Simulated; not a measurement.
# KCoF3: which magnetic order is lowest, part 2 of 2

A self-consistent run ends on one state, which hangs on the start. Several orders of KCoF3 are therefore started and their energies compared.

Plane-wave spin-polarised DFT; first run at PBE with U = 3.5 eV on Co d; each input names its own settings.

So far, largest site moment (μB): step 2 (start 1: ferro +) 2.62; step 3 (order 2, typed as antiferro q=(0,0,1/2) +−) 2.61.

## (4) Order 3, typed as antiferro q=(1/2,1/2,1/2) +−

Level of this step: PBE with U = 3.5 eV on Co d; plane-wave spin-polarised DFT, collinear, PAW, self-consistent single point; PAW set soft_1.

The density is converged from the given moments; the state reached depends on that start.

To compare like with like, the orbital state of the lowest run so far is carried over.

This order needs a doubled cell of 10 atoms.

This run holds the same structure in another cell (a 4.071 → 8.142 Å, b 4.071 → 5.757 Å, c 8.142 → 5.757 Å, α 90.0 → 60.0°, β 90.0 → 45.0°, γ 90.0 → 45.0°).

Input file input.yaml:

```yaml
crystal:
  lattice:
    - [8.142, 0.0, 0.0]
    - [4.071, 4.071, 0.0]
    - [4.071, 0.0, 4.071]
  atoms:
    - { symbol: K, position: [0.0, 0.0, 0.0] }
    - { symbol: K, position: [0.5, 0.0, 0.0] }
    - { symbol: Co, position: [0.75, 0.5, 0.5], spin: 3.0 }
    - { symbol: Co, position: [0.25, 0.5, 0.5], spin: -3.0 }
    - { symbol: F, position: [0.5, 0.5, 0.5] }
    - { symbol: F, position: [0.0, 0.5, 0.5] }
    - { symbol: F, position: [0.0, 0.0, 0.5] }
    - { symbol: F, position: [0.5, 0.0, 0.5] }
    - { symbol: F, position: [0.0, 0.5, 0.0] }
    - { symbol: F, position: [0.5, 0.5, 0.0] }
magnetization:
  spin_polarized: true
kpoints:
  mp_grid: { grid: [3, 6, 6] }
hamiltonian:
  xc: pbe
  hubbard:
    occupation_matrices:
      a1_more:
        matrix:
          - [0.9944, 0.0, 0.0, 0.0, 0.0]
          - [0.0, 0.998, 0.0, 0.0, 0.0]
          - [0.0, 0.0, 0.998, 0.0, 0.0]
          - [0.0, 0.0, 0.0, 0.9963, 0.0]
          - [0.0, 0.0, 0.0, 0.0, 0.998]
      a1_less:
        matrix:
          - [0.1373, 0.0729, 0.0729, 0.0, -0.1444]
          - [0.0729, 0.6539, -0.3017, 0.134, -0.3092]
          - [0.0729, -0.3017, 0.6539, -0.134, -0.3092]
          - [0.0, 0.134, -0.134, 0.1328, 0.0]
          - [-0.1444, -0.3092, -0.3092, 0.0, 0.6466]
    sites:
      - { site: 2, l: d, u_eff: 3.5, starting_ns: [{ spin: up, occupation_matrix: a1_more }, { spin: down, occupation_matrix: a1_less }] }
      - { site: 3, l: d, u_eff: 3.5, starting_ns: [{ spin: up, occupation_matrix: a1_less }, { spin: down, occupation_matrix: a1_more }] }
    projectors: ortho-atomic
  pseudopotentials: { kind: paw, paw: { folder: soft_1 } }
scf:
  occupations: { method: fermi_dirac, width: 0.05 }
  lower_state_search: "off"
checkpoint:
  write: ground.run
  compress: false
  write_wavefunctions: false
  write_every: 100000
```

Command:

```
> dft run input.yaml --threads 4 --pin off --max-ram 8192MiB --backend cpu --events-out ev --progress --plain --runs-dir out
```

Numbers of over 12 decimals in the logs are rounded to 6 here.

The program printed:

```text
[...]
Crystal: 10 atoms, lattice volume = 134.938 Å³
Basis set: ecut = 420 eV, 2685 PW (Γ)
Bands: 60, of which v1, the nominal top of the filled ones, is band 47 counted from 1 (46 counted from 0)
Symmetry: 4 space group operations
k-points: 34 of 108
[...]
Starting moments: Σ|m| = 6 μB on 2 of 10 sites
[...]
Free energy (F): -18182.417611 eV
[...]
Internal energy: -18182.417611 eV  (E = F + TS)
E sigma→0 (E₀):  -18182.417611 eV
Fermi energy:    7.028782 eV
[...]
--- Specified on-site occupations, and those of the state reported ---
  electrons in the specified blocks: 14.4184 specified, 14.4493 found
[...]
Occupation matrices written to <dir>
[key lines of the parts left out:]
SCF converged after 18 iterations
Magnetization: 0.0000 μB (47.0000 up, 47.0000 down)
```

It took 5.3 s on 4 threads of AMD EPYC 9R14 (Zen 4), shared host; peak memory 0.86 GiB.

Site moment by atom:

```
atom  site moment (μB)
  K1              0.00
  K2              0.00
 Co3              2.58
 Co4             -2.58
  F5              0.00
  F6              0.00
  F7              0.00
  F8              0.00
  F9              0.00
 F10              0.00
```

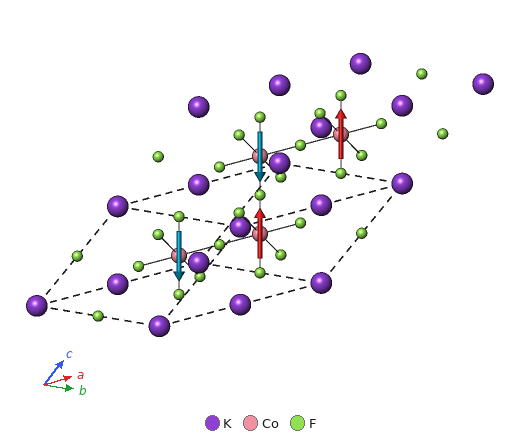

Site moment as arrows, the longest 2.58 μB. Up and down stand for the sign. Arrows give size and sign along the axis of quantisation, drawn up and down the page. The two directions have two colours. 1×1×2 cells are drawn. Some periodic images of atoms are drawn too.

The run ends antiferromagnetic, with moments up to 2.58 μB, 12.7 meV an atom below the first run in free energy.

## (5) Order 4, typed as antiferro q=(0,1/2,1/2) +−

A self-consistent run from these starting moments shows which magnetic state they lead to.

To compare like with like, the orbital state of the lowest run so far is carried over.

This order needs a doubled cell of 10 atoms.

This run holds the same structure in another cell (a 8.142 → 4.071 Å, b 5.757 → 8.142 Å, α 60.0 → 45.0°, β 45.0 → 90.0°, γ 45.0 → 90.0°).

Input file input.yaml:

```yaml
crystal:
  lattice:
    - [4.071, 0.0, 0.0]
    - [0.0, 8.142, 0.0]
    - [0.0, 4.071, 4.071]
  atoms:
    - { symbol: K, position: [0.0, 0.0, 0.0] }
    - { symbol: K, position: [0.0, 0.5, 0.0] }
    - { symbol: Co, position: [0.5, 0.0, 0.5], spin: 3.0 }
    - { symbol: Co, position: [0.5, 0.5, 0.5], spin: -3.0 }
    - { symbol: F, position: [0.0, 0.0, 0.5] }
    - { symbol: F, position: [0.0, 0.5, 0.5] }
    - { symbol: F, position: [0.5, 0.75, 0.5] }
    - { symbol: F, position: [0.5, 0.25, 0.5] }
    - { symbol: F, position: [0.5, 0.25, 0.0] }
    - { symbol: F, position: [0.5, 0.75, 0.0] }
magnetization:
  spin_polarized: true
kpoints:
  mp_grid: { grid: [6, 3, 6] }
hamiltonian:
  xc: pbe
  hubbard:
    occupation_matrices:
      a1_more:
        matrix:
          - [0.9936, 0.0, 0.0, 0.0, 0.0]
          - [0.0, 0.998, 0.0, 0.0, 0.0]
          - [0.0, 0.0, 0.998, 0.0, 0.0]
          - [0.0, 0.0, 0.0, 0.9936, 0.0]
          - [0.0, 0.0, 0.0, 0.0, 0.998]
      a1_less:
        matrix:
          - [0.1413, 0.0733, 0.0733, 0.0, -0.1465]
          - [0.0733, 0.6525, -0.3074, 0.1268, -0.3073]
          - [0.0733, -0.3074, 0.6525, -0.1268, -0.3073]
          - [0.0, 0.1268, -0.1268, 0.1412, 0.0]
          - [-0.1465, -0.3073, -0.3073, 0.0, 0.6526]
    sites:
      - { site: 2, l: d, u_eff: 3.5, starting_ns: [{ spin: up, occupation_matrix: a1_more }, { spin: down, occupation_matrix: a1_less }] }
      - { site: 3, l: d, u_eff: 3.5, starting_ns: [{ spin: up, occupation_matrix: a1_less }, { spin: down, occupation_matrix: a1_more }] }
    projectors: ortho-atomic
  pseudopotentials: { kind: paw, paw: { folder: soft_1 } }
scf:
  occupations: { method: fermi_dirac, width: 0.05 }
  lower_state_search: "off"
checkpoint:
  write: ground.run
  compress: false
  write_wavefunctions: false
  write_every: 100000
```

The program printed:

```text
[...]
Crystal: 10 atoms, lattice volume = 134.938 Å³
Basis set: ecut = 420 eV, 2665 PW (Γ)
Bands: 60, of which v1, the nominal top of the filled ones, is band 47 counted from 1 (46 counted from 0)
Symmetry: 2 space group operations
k-points: 56 of 108
[...]
Starting moments: Σ|m| = 6 μB on 2 of 10 sites
[...]
Free energy (F): -18182.378410 eV
[...]
Internal energy: -18182.378410 eV  (E = F + TS)
E sigma→0 (E₀):  -18182.378410 eV
Fermi energy:    7.041521 eV
[...]
--- Specified on-site occupations, and those of the state reported ---
  electrons in the specified blocks: 14.4426 specified, 14.4378 found
[...]
Occupation matrices written to <dir>
[key lines of the parts left out:]
SCF converged after 20 iterations
Magnetization: 0.0000 μB (47.0000 up, 47.0000 down)
```

Wall time 9.7 s (4 threads); peak memory 1 GiB; 37 s of CPU time.

The run ends antiferromagnetic, with moments up to 2.59 μB, 8.78 meV an atom below the first run in free energy.

## (6) Order 5, typed as antiferro q=(0,0,1/2) +−

An open shell under U can end in several orbital states, so this order is run again from the occupation matrices of the lowest run so far.

input.yaml, the sections that differ from step 5:

```yaml
crystal:
  lattice:
    - [4.071, 0.0, 0.0]
    - [0.0, 4.071, 0.0]
    - [0.0, 0.0, 8.142]
  atoms:
    - { symbol: K, position: [0.0, 0.0, 0.0] }
    - { symbol: K, position: [0.0, 0.0, 0.5] }
    - { symbol: Co, position: [0.5, 0.5, 0.25], spin: 3.0 }
    - { symbol: Co, position: [0.5, 0.5, 0.75], spin: -3.0 }
    - { symbol: F, position: [0.0, 0.5, 0.25] }
    - { symbol: F, position: [0.0, 0.5, 0.75] }
    - { symbol: F, position: [0.5, 0.0, 0.25] }
    - { symbol: F, position: [0.5, 0.0, 0.75] }
    - { symbol: F, position: [0.5, 0.5, 0.0] }
    - { symbol: F, position: [0.5, 0.5, 0.5] }
kpoints:
  mp_grid: { grid: [6, 6, 3] }
# magnetization, hamiltonian, scf, checkpoint: as in step 5
```

The program printed:

```text
[...]
Crystal: 10 atoms, lattice volume = 134.938 Å³
Basis set: ecut = 420 eV, 2699 PW (Γ)
Bands: 60, of which v1, the nominal top of the filled ones, is band 47 counted from 1 (46 counted from 0)
Symmetry: 4 space group operations
k-points: 34 of 108
[...]
Starting moments: Σ|m| = 6 μB on 2 of 10 sites
[...]
Free energy (F): -18182.335426 eV
[...]
Internal energy: -18182.335426 eV  (E = F + TS)
E sigma→0 (E₀):  -18182.335426 eV
Fermi energy:    7.088482 eV
[...]
--- Specified on-site occupations, and those of the state reported ---
  electrons in the specified blocks: 14.4426 specified, 14.4255 found
[...]
Occupation matrices written to <dir>
[key lines of the parts left out:]
SCF converged after 19 iterations
Magnetization: 0.0000 μB (47.0000 up, 47.0000 down)
```

The job ended after 5.6 s (4 threads; peak memory 0.82 GiB).

The run ends antiferromagnetic, with moments up to 2.61 μB, 4.48 meV an atom below the first run in free energy.

It ends on the same state as the earlier run of this order.

## (7) Start 6: ferro +

The same order again, its shells started from the orbital state of the lowest run.

Input file input.yaml:

```yaml
crystal:
  lattice:
    - [4.071, 0.0, 0.0]
    - [0.0, 4.071, 0.0]
    - [0.0, 0.0, 4.071]
  atoms:
    - { symbol: K, position: [0.0, 0.0, 0.0] }
    - { symbol: Co, position: [0.5, 0.5, 0.5], spin: 3.0 }
    - { symbol: F, position: [0.0, 0.5, 0.5] }
    - { symbol: F, position: [0.5, 0.0, 0.5] }
    - { symbol: F, position: [0.5, 0.5, 0.0] }
magnetization:
  spin_polarized: true
kpoints:
  mp_grid: { grid: [6, 6, 6] }
hamiltonian:
  xc: pbe
  hubbard:
    occupation_matrices:
      a1_more:
        matrix:
          - [0.9936, 0.0, 0.0, 0.0, 0.0]
          - [0.0, 0.998, 0.0, 0.0, 0.0]
          - [0.0, 0.0, 0.998, 0.0, 0.0]
          - [0.0, 0.0, 0.0, 0.9936, 0.0]
          - [0.0, 0.0, 0.0, 0.0, 0.998]
      a1_less:
        matrix:
          - [0.1413, 0.0733, 0.0733, 0.0, -0.1465]
          - [0.0733, 0.6525, -0.3074, 0.1268, -0.3073]
          - [0.0733, -0.3074, 0.6525, -0.1268, -0.3073]
          - [0.0, 0.1268, -0.1268, 0.1412, 0.0]
          - [-0.1465, -0.3073, -0.3073, 0.0, 0.6526]
    sites:
      - { site: 1, l: d, u_eff: 3.5, starting_ns: [{ spin: up, occupation_matrix: a1_more }, { spin: down, occupation_matrix: a1_less }] }
    projectors: ortho-atomic
  pseudopotentials: { kind: paw, paw: { folder: soft_1 } }
scf:
  occupations: { method: fermi_dirac, width: 0.05 }
  lower_state_search: "off"
checkpoint:
  write: ground.run
  compress: false
  write_wavefunctions: false
  write_every: 100000
```

The program printed:

```text
[...]
Crystal: 5 atoms, lattice volume = 67.469 Å³
Basis set: ecut = 420 eV, 1357 PW (Γ)
Bands: 30, of which v1, the nominal top of the filled ones, is band 24 counted from 1 (23 counted from 0)
Symmetry: 4 space group operations
k-points: 68 of 216
[...]
Starting moments: Σ|m| = 3 μB on 1 of 5 sites
[...]
Free energy (F): -9091.145304 eV
[...]
Internal energy: -9091.145304 eV  (E = F + TS)
E sigma→0 (E₀):  -9091.145304 eV
Fermi energy:    7.064963 eV
[...]
--- Specified on-site occupations, and those of the state reported ---
  electrons in the specified blocks: 7.2213 specified, 7.2063 found
[...]
Occupation matrices written to <dir>
[key lines of the parts left out:]
SCF converged after 12 iterations
Magnetization: 3.0000 μB (25.0000 up, 22.0000 down)
```

It took 3.1 s on 4 threads; peak memory 0.56 GiB.

The run ends ferromagnetic, with moments up to 2.62 μB.

It ends on the same state as the earlier run of this order.

## (8) Ranking

Lowest of the starts tried; no proof of the ground state. Ranking, by row:

```
                 typed order        final state  order kept  energy over the lowest (meV an atom)  energy (meV a magnetic atom)  largest moment (μB)  net moment (μB a cell)  atoms
antiferro q=(1/2,1/2,1/2) +-  antiferromagnetic         yes                                     0                             0                2.583                       0     10
  antiferro q=(0,1/2,1/2) +-  antiferromagnetic         yes                                  3.92                          19.6                2.594                       0     10
    antiferro q=(0,0,1/2) +-  antiferromagnetic         yes                                 8.218                         41.09                2.606                       0     10
                     ferro +      ferromagnetic         yes                                  12.7                          63.5                2.619                       3      5
```

## (9) Check by the couplings

Couplings from a run on the lowest state (constrained moments), the nearest shells, then any above a tenth of the largest J:

```
 pair  distance (Å)  mean J (meV)  range within the shell (meV)
Co–Co          4.07         -4.97                             0
Co–Co          5.76       -0.0472                             0
Co–Co          7.05      -0.00106                             0
Co–Co          8.14        0.0554                             0
Co–Co          9.10        4.0e-4                             0
```

With E = −Σ J e·e over ordered pairs, summed pair by pair out to 9.97 Å, the orders cost (meV a magnetic atom):

```
                 typed order  self-consistent  from the couplings
antiferro q=(1/2,1/2,1/2) +-              0.0                 0.0
  antiferro q=(0,1/2,1/2) +-             19.6                19.1
    antiferro q=(0,0,1/2) +-             41.1                39.0
                     ferro +             63.5                59.6
```

## (10) Outcome

```json
{
  "lowest state found": "antiferromagnetic (typed antiferro q=(1/2,1/2,1/2) +−)",
  "largest site moment in that state": "2.58 μB",
  "net moment a cell in that state": "0 μB",
  "next state": "antiferromagnetic, 19.6 meV a magnetic atom higher"
}
```

In words: Of the runs that finished, the antiferromagnetic state from the start «antiferro q=(1/2,1/2,1/2) +−» lies lowest, with moments up to 2.58 μB, 20 meV a magnetic atom below the next, another antiferromagnetic state. The moments on Co change by no more than 2 % between the orders, so they keep their size. The couplings rank the orders as the self-consistent runs do; the largest miss is 3.91 meV, on an order at 63.5 meV.

Caveats: Only 4 distinct end states were reached, which is no proof of the ground state: further patterns and wavevectors are not in the ranking. The cell is a database entry; whether it is the phase that this substance takes at low temperature was not checked, so the results belong to this structure alone. The program's own search for lower states was off in the run that this rests on.

[Logs and program files are shortened in this print: banners, set-up blocks, solver, clock and traceback lines can be left out without a mark of their own.]

[Logs are printed without paths, hosts, clocks, repeated set-up lines and the standing remarks that a program may print on its own settings, such as how far it seeks lower states.]

[Hosts, paths, dates, database ids (printed as entryN), source tags and the programs' standing remarks are cut or masked in the printed files.]

[Where a cell is said to come from a database of computed structures, the database is the Materials Project.]
